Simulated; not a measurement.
**Molecular dynamics of CH₃FOSSi (part 1 of 2)**

The run: molecular dynamics of CH₃FOSSi. Method and program: RKS revPBE/6-31G*.

The geometry comes from this level: PBE0-D4/def2-TZVP. Figures and captions count atoms from 1; the log counts them from 0 in places.

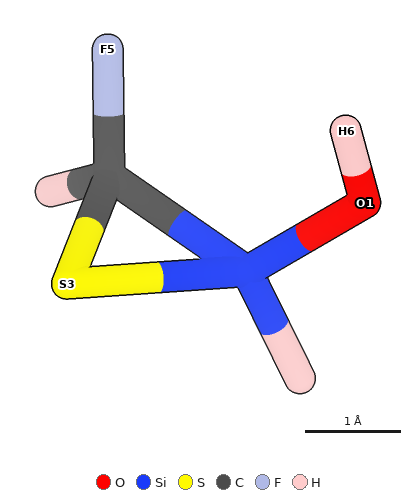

**Figure 1.** The structure as given in the input (stick view, seen at a tilt; atoms are numbered from 1 in the order of the input).

Input
```yaml
crystal:
  periodic: [false, false, false]
  atoms:
    - {symbol: O, position_ang: [-0.009837, 1.755663, 0.726824]}
    - {symbol: Si, position_ang: [0.695086, 0.412890, 0.137204]}
    - {symbol: S, position_ang: [0.394520, -1.463324, 0.993564]}
    - {symbol: C, position_ang: [-0.342191, -0.910907, -0.622189]}
    - {symbol: F, position_ang: [-1.705592, -0.752971, -0.585957]}
    - {symbol: H, position_ang: [-0.889134, 1.660468, 1.101665]}
    - {symbol: H, position_ang: [2.022523, 0.805240, -0.359677]}
    - {symbol: H, position_ang: [-0.073176, -1.564158, -1.447234]}
basis:
  gaussian: {orbitals: "6-31G*"}
hamiltonian: {xc: {name: revPBE}}
md: {timestep: 0.5 fs, n_steps: 30, ensemble: nvt_langevin, temperature: 300, initial_velocities: maxwell_boltzmann, friction: 0.01, seed: 517}
```

Command:
```bash
dft run in.yaml --threads 2 --pin off --events-out ev --progress --plain --max-ram 4352MiB
```

Log
```
Functional definition: revPBE
  name "revPBE"
  cite "Zhang & Yang, Phys. Rev. Lett. 80, 890 (1998) doi:10.1103/PhysRevLett.80.890"
  cite "Perdew, Burke & Ernzerhof, Phys. Rev. Lett. 77, 3865 (1996) doi:10.1103/PhysRevLett.77.3865"
  parameter kappa = 1.245
  parameter beta = 0.06672455060314922
  exchange = pbe_x(kappa = kappa, mu = beta*pi^2/3)
  correlation = pbe_c(beta = beta)
974 factors; their error is unknown
mean field evaluation 1: about -24550.4374 eV, gradient 5.8e1 eV
mean field evaluation 2: about -24526.6723 eV, gradient 1.2e2 eV
mean field evaluation 4: about -24556.5805 eV, gradient 8.3e0 eV
mean field evaluation 8: about -24556.7623 eV, gradient 8.9e-2 eV
mean field evaluation 16: about -24556.6830 eV, gradient 7.7e-5 eV
mean field -24556.68301178 eV, -902.4414555654 hartree, gradient 2.7e-5 eV, S^2 0.000000; 0 other end points of the search recorded, 0 dependent functions left out
the calculation of the forces begins
reference -24556.68305145 eV, -902.4414570231 hartree; 28, 28 occupied and 61, 61 virtual orbitals, 974 factors
md step     0: t =     0.00 fs  T =   262.5 K  F+E_penalty+E_count = -24556.68301178 eV  E_kin = 0.271446 eV  (28 SCF iters)
these checks for a lower state are left out or cut short: starts, cluster_reference, orbital_swaps, neighbouring_geometries, increment
974 factors; their error is unknown
mean field -24556.68392108 eV, -902.4414889815 hartree, gradient 1.1e-5 eV, S^2 0.000000; 0 other end points of the search recorded, 0 dependent functions left out
the calculation of the forces begins
reference -24556.68396073 eV, -902.4414904387 hartree; 28, 28 occupied and 61, 61 virtual orbitals, 974 factors
md step     1: t =     0.50 fs  T =   271.3 K  F+E_penalty+E_count = -24556.68392108 eV  E_kin = 0.280502 eV  (31 SCF iters)
[... from here on the SCF iterations and repeated set-up lines of each step are left out, up to the last step ...]
md step     2: t =     1.00 fs  T =   273.1 K  F+E_penalty+E_count = -24556.67958880 eV  E_kin = 0.282403 eV  (31 SCF iters)
md step     3: t =     1.50 fs  T =   270.3 K  F+E_penalty+E_count = -24556.66937647 eV  E_kin = 0.279522 eV  (31 SCF iters)
md step     4: t =     2.00 fs  T =   260.9 K  F+E_penalty+E_count = -24556.65357494 eV  E_kin = 0.269790 eV  (31 SCF iters)
md step     5: t =     2.50 fs  T =   250.0 K  F+E_penalty+E_count = -24556.63361480 eV  E_kin = 0.258536 eV  (31 SCF iters)
md step     6: t =     3.00 fs  T =   225.6 K  F+E_penalty+E_count = -24556.61196230 eV  E_kin = 0.233284 eV  (32 SCF iters)
md step     7: t =     3.50 fs  T =   219.7 K  F+E_penalty+E_count = -24556.59033983 eV  E_kin = 0.227199 eV  (31 SCF iters)
md step     8: t =     4.00 fs  T =   199.8 K  F+E_penalty+E_count = -24556.57111342 eV  E_kin = 0.206594 eV  (31 SCF iters)
md step     9: t =     4.50 fs  T =   190.2 K  F+E_penalty+E_count = -24556.55742894 eV  E_kin = 0.196668 eV  (31 SCF iters)
md step    10: t =     5.00 fs  T =   188.0 K  F+E_penalty+E_count = -24556.55124521 eV  E_kin = 0.194362 eV  (31 SCF iters)
md step    11: t =     5.50 fs  T =   193.9 K  F+E_penalty+E_count = -24556.55081002 eV  E_kin = 0.200520 eV  (31 SCF iters)
md step    12: t =     6.00 fs  T =   195.4 K  F+E_penalty+E_count = -24556.55296916 eV  E_kin = 0.202083 eV  (31 SCF iters)
md step    13: t =     6.50 fs  T =   212.2 K  F+E_penalty+E_count = -24556.55424408 eV  E_kin = 0.219476 eV  (31 SCF iters)
md step    14: t =     7.00 fs  T =   211.7 K  F+E_penalty+E_count = -24556.55197612 eV  E_kin = 0.218869 eV  (31 SCF iters)
md step    15: t =     7.50 fs  T =   219.4 K  F+E_penalty+E_count = -24556.54559843 eV  E_kin = 0.226870 eV  (31 SCF iters)
md step    16: t =     8.00 fs  T =   202.9 K  F+E_penalty+E_count = -24556.53717811 eV  E_kin = 0.209847 eV  (31 SCF iters)
md step    17: t =     8.50 fs  T =   197.2 K  F+E_penalty+E_count = -24556.53219677 eV  E_kin = 0.203914 eV  (32 SCF iters)
md step    18: t =     9.00 fs  T =   202.3 K  F+E_penalty+E_count = -24556.53510369 eV  E_kin = 0.209215 eV  (28 SCF iters)
md step    19: t =     9.50 fs  T =   213.2 K  F+E_penalty+E_count = -24556.54582114 eV  E_kin = 0.220513 eV  (31 SCF iters)
md step    20: t =    10.00 fs  T =   240.0 K  F+E_penalty+E_count = -24556.56068698 eV  E_kin = 0.248158 eV  (32 SCF iters)
md step    21: t =    10.50 fs  T =   249.0 K  F+E_penalty+E_count = -24556.57482461 eV  E_kin = 0.257522 eV  (32 SCF iters)
md step    22: t =    11.00 fs  T =   268.2 K  F+E_penalty+E_count = -24556.58407325 eV  E_kin = 0.277315 eV  (32 SCF iters)
md step    23: t =    11.50 fs  T =   276.4 K  F+E_penalty+E_count = -24556.58791109 eV  E_kin = 0.285844 eV  (31 SCF iters)
md step    24: t =    12.00 fs  T =   281.8 K  F+E_penalty+E_count = -24556.58738744 eV  E_kin = 0.291373 eV  (31 SCF iters)
md step    25: t =    12.50 fs  T =   277.1 K  F+E_penalty+E_count = -24556.58289689 eV  E_kin = 0.286565 eV  (32 SCF iters)
md step    26: t =    13.00 fs  T =   267.5 K  F+E_penalty+E_count = -24556.57727290 eV  E_kin = 0.276611 eV  (31 SCF iters)
md step    27: t =    13.50 fs  T =   273.6 K  F+E_penalty+E_count = -24556.57299566 eV  E_kin = 0.282938 eV  (31 SCF iters)
md step    28: t =    14.00 fs  T =   266.4 K  F+E_penalty+E_count = -24556.57180094 eV  E_kin = 0.275434 eV  (32 SCF iters)
md step    29: t =    14.50 fs  T =   250.6 K  F+E_penalty+E_count = -24556.57552822 eV  E_kin = 0.259115 eV  (31 SCF iters)
these checks for a lower state are left out or cut short: starts, cluster_reference, orbital_swaps, neighbouring_geometries, increment
974 factors; their error is unknown
mean field -24556.58164134 eV, -902.4377302705 hartree, gradient 1.2e-5 eV, S^2 0.000000; 0 other end points of the search recorded, 0 dependent functions left out
the calculation of the forces begins
reference -24556.58168054 eV, -902.4377317109 hartree; 28, 28 occupied and 61, 61 virtual orbitals, 974 factors
974 factors; their error is unknown
mean field evaluation 256: about -24556.6597 eV, gradient 4.4e-1 eV
mean field -24556.58164134 eV, -902.4377302705 hartree, gradient 1.4e-5 eV, S^2 0.000000; 1 other end points of the search recorded, 0 dependent functions left out
the calculation of the forces begins
reference -24556.58168054 eV, -902.4377317109 hartree; 28, 28 occupied and 61, 61 virtual orbitals, 974 factors
md step    30: t =    15.00 fs  T =   269.1 K  F+E_penalty+E_count = -24556.58164134 eV  E_kin = 0.278232 eV  (29 SCF iters)
```

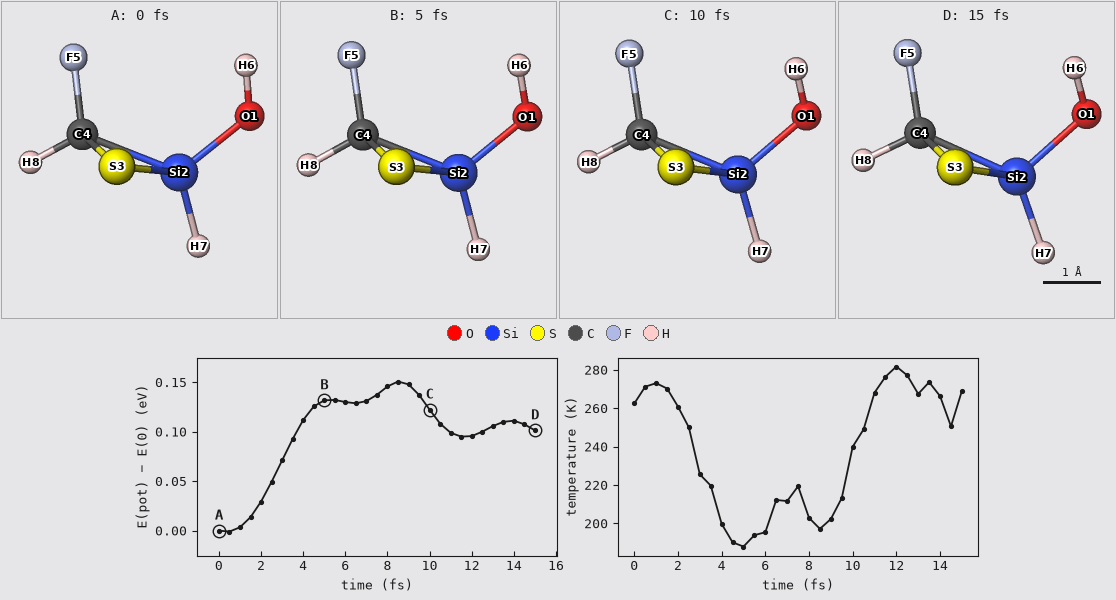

**Figure 2.** Frames of the molecular dynamics (ball-and-stick, seen at a tilt) above the curves, on which the letters mark them. The trajectory kept here has 31 frames over 15 fs. The temperature starts at 262 K, ranges from 188 to 282 K and averages 247 K over the second half. The potential energy ends 0.101 eV above its first value. After an unweighted best fit of the last frame on the first, the root-mean-square displacement is 0.12 Å.

```
Total energy: -24556.58168054 eV, -902.4377317109 hartree
Atom 0 at    -0.032712     1.748949     0.787077 Å, force    -0.005754    -0.268623     0.125870 eV/Å
Atom 1 at     0.765159     0.417866     0.141492 Å, force    -0.683969     0.254567     0.284061 eV/Å
Atom 2 at     0.407606    -1.468029     0.997442 Å, force    -0.157826    -0.272014     0.173832 eV/Å
Atom 3 at    -0.379467    -0.861635    -0.630825 Å, force    -0.659230    -1.416138    -1.046060 eV/Å
Atom 4 at    -1.810781    -0.740279    -0.605588 Å, force     1.404406     0.303078     0.221717 eV/Å
Atom 5 at    -0.865742     1.421709     1.206365 Å, force     0.194437     0.335664    -0.149609 eV/Å
Atom 6 at     2.168979     0.801587    -0.147281 Å, force    -0.006014     0.105098    -0.294887 eV/Å
Atom 7 at    -0.149866    -1.617674    -1.449330 Å, force    -0.086050     0.958368     0.685075 eV/Å
Dipole moment:     0.163679     0.079808    -0.144096 e Å
```

Trajectory as extended XYZ (Å, eV, eV/Å), 31 frames, from step=0 to step=30
```
8
Properties=species:S:1:pos:R:3:forces:R:3 step=0 time_fs=0.0 energy=-24556.68301 temperature=262.5
O    -0.0098    1.7557    0.7268    0.2691   1.2822   0.1812
Si    0.6951    0.4129    0.1372    0.4765  -0.3382  -0.4441
S     0.3945   -1.4633    0.9936    0.2697  -0.7793   0.8459
C    -0.3422   -0.9109   -0.6222    0.1280  -0.0268  -0.4374
F    -1.7056   -0.7530   -0.5860   -0.8538   0.1149  -0.0228
H    -0.8891    1.6605    1.1017   -0.7343  -0.0964   0.3016
H     2.0225    0.8052   -0.3597    0.3090   0.1254  -0.0675
H    -0.0732   -1.5642   -1.4472    0.1357  -0.2818  -0.3568
8
Properties=species:S:1:pos:R:3:forces:R:3 step=1 time_fs=0.5 energy=-24556.68392 temperature=271.3
O    -0.0086    1.7518    0.7273   -0.0458   1.3638   0.3387
Si    0.6958    0.4135    0.1373    0.6119  -0.3916  -0.4917
S     0.3951   -1.4620    0.9924    0.2620  -0.7967   0.8971
C    -0.3404   -0.9083   -0.6203   -0.0174  -0.2091  -0.6166
F    -1.7102   -0.7530   -0.5863   -0.6437   0.1035  -0.0272
H    -0.8924    1.6479    1.1033   -0.4845  -0.0582   0.1948
H     2.0292    0.8008   -0.3547    0.2578   0.1224  -0.0597
H    -0.0679   -1.5721   -1.4432    0.0597  -0.1341  -0.2354
8
Properties=species:S:1:pos:R:3:forces:R:3 step=2 time_fs=1.0 energy=-24556.67959 temperature=273.1
O    -0.0074    1.7482    0.7276   -0.4045   1.4415   0.5168
Si    0.6965    0.4142    0.1376    0.7326  -0.4583  -0.5378
S     0.3957   -1.4605    0.9912    0.2524  -0.8116   0.9445
C    -0.3389   -0.9054   -0.6185   -0.1342  -0.4105  -0.8102
F    -1.7148   -0.7529   -0.5869   -0.4465   0.0927  -0.0316
H    -0.8964    1.6344    1.1053   -0.1954  -0.0098   0.0717
H     2.0350    0.7966   -0.3496    0.2230   0.1234  -0.0582
H    -0.0619   -1.5803   -1.4400   -0.0274   0.0326  -0.0952
8
Properties=species:S:1:pos:R:3:forces:R:3 step=3 time_fs=1.5 energy=-24556.66938 temperature=270.3
O    -0.0063    1.7449    0.7278   -0.7590   1.5090   0.6927
Si    0.6972    0.4150    0.1380    0.8556  -0.5198  -0.5861
S     0.3964   -1.4590    0.9902    0.2411  -0.8279   0.9893
C    -0.3377   -0.9022   -0.6169   -0.2384  -0.6167  -1.0057
F    -1.7195   -0.7525   -0.5874   -0.2569   0.0823  -0.0349
H    -0.9005    1.6200    1.1072    0.0862   0.0465  -0.0474
H     2.0404    0.7935   -0.3441    0.1884   0.1221  -0.0574
H    -0.0559   -1.5880   -1.4376   -0.1171   0.2043   0.0495
8
Properties=species:S:1:pos:R:3:forces:R:3 step=4 time_fs=2.0 energy=-24556.65358 temperature=260.9
O    -0.0052    1.7418    0.7283   -1.1305   1.5660   0.8752
Si    0.6978    0.4158    0.1386    0.9931  -0.5753  -0.6431
S     0.3972   -1.4575    0.9891    0.2287  -0.8459   1.0308
C    -0.3366   -0.8993   -0.6155   -0.3351  -0.8023  -1.1748
F    -1.7243   -0.7522   -0.5877   -0.0742   0.0708  -0.0391
H    -0.9054    1.6054    1.1091    0.3845   0.1114  -0.1729
H     2.0463    0.7914   -0.3389    0.1375   0.1149  -0.0509
H    -0.0497   -1.5950   -1.4353   -0.2038   0.3603   0.1748
8
Properties=species:S:1:pos:R:3:forces:R:3 step=5 time_fs=2.5 energy=-24556.63361 temperature=250.0
O    -0.0042    1.7388    0.7291   -1.4711   1.6114   1.0416
Si    0.6983    0.4164    0.1392    1.1398  -0.6188  -0.7007
S     0.3980   -1.4562    0.9881    0.2156  -0.8629   1.0685
C    -0.3355   -0.8966   -0.6143   -0.4385  -0.9548  -1.3040
F    -1.7292   -0.7517   -0.5882    0.1065   0.0584  -0.0433
H    -0.9101    1.5911    1.1111    0.6579   0.1775  -0.2874
H     2.0530    0.7895   -0.3341    0.0700   0.1034  -0.0385
H    -0.0436   -1.6010   -1.4325   -0.2803   0.4859   0.2639
8
Properties=species:S:1:pos:R:3:forces:R:3 step=6 time_fs=3.0 energy=-24556.61196 temperature=225.6
O    -0.0033    1.7361    0.7300   -1.7350   1.6475   1.1729
Si    0.6989    0.4171    0.1396    1.2873  -0.6505  -0.7520
S     0.3989   -1.4550    0.9872    0.2024  -0.8746   1.1021
C    -0.3345   -0.8938   -0.6131   -0.5429  -1.0879  -1.4076
F    -1.7340   -0.7511   -0.5888    0.2736   0.0497  -0.0432
H    -0.9133    1.5776    1.1135    0.8638   0.2372  -0.3737
H     2.0606    0.7877   -0.3295   -0.0078   0.0903  -0.0232
H    -0.0387   -1.6063   -1.4287   -0.3415   0.5883   0.3247
8
Properties=species:S:1:pos:R:3:forces:R:3 step=7 time_fs=3.5 energy=-24556.59034 temperature=219.7
O    -0.0027    1.7335    0.7311   -1.9236   1.6867   1.2726
Si    0.6997    0.4180    0.1400    1.4161  -0.6891  -0.7943
S     0.4000   -1.4540    0.9866    0.1880  -0.8783   1.1271
C    -0.3337   -0.8910   -0.6118   -0.6396  -1.2084  -1.4954
F    -1.7387   -0.7505   -0.5896    0.4271   0.0444  -0.0388
H    -0.9148    1.5651    1.1160    0.9975   0.2876  -0.4305
H     2.0676    0.7860   -0.3247   -0.0736   0.0807  -0.0128
H    -0.0348   -1.6107   -1.4250   -0.3920   0.6765   0.3720
8
Properties=species:S:1:pos:R:3:forces:R:3 step=8 time_fs=4.0 energy=-24556.57111 temperature=199.8
O    -0.0022    1.7312    0.7321   -2.0445   1.7231   1.3416
Si    0.7005    0.4189    0.1401    1.5152  -0.7343  -0.8258
S     0.4013   -1.4532    0.9859    0.1727  -0.8767   1.1435
C    -0.3330   -0.8886   -0.6107   -0.7396  -1.2989  -1.5528
F    -1.7435   -0.7501   -0.5906    0.5753   0.0405  -0.0318
H    -0.9148    1.5528    1.1177    1.0647   0.3308  -0.4589
H     2.0733    0.7844   -0.3191   -0.1155   0.0765  -0.0114
H    -0.0321   -1.6141   -1.4212   -0.4282   0.7390   0.3956
8
Properties=species:S:1:pos:R:3:forces:R:3 step=9 time_fs=4.5 energy=-24556.55743 temperature=190.2
O    -0.0023    1.7292    0.7334   -2.0680   1.7491   1.3644
Si    0.7013    0.4198    0.1404    1.5935  -0.7700  -0.8492
S     0.4025   -1.4526    0.9853    0.1567  -0.8734   1.1526
C    -0.3322   -0.8864   -0.6102   -0.8502  -1.3543  -1.5685
F    -1.7481   -0.7499   -0.5917    0.7129   0.0412  -0.0224
H    -0.9127    1.5406    1.1190    1.0424   0.3622  -0.4494
H     2.0786    0.7821   -0.3130   -0.1470   0.0769  -0.0136
H    -0.0314   -1.6166   -1.4173   -0.4403   0.7683   0.3862
```

The run behind this (8 atoms in its input) took 49 s on 2 threads of Arm Neoverse V1. The host was shared with other jobs. The program was a development build.
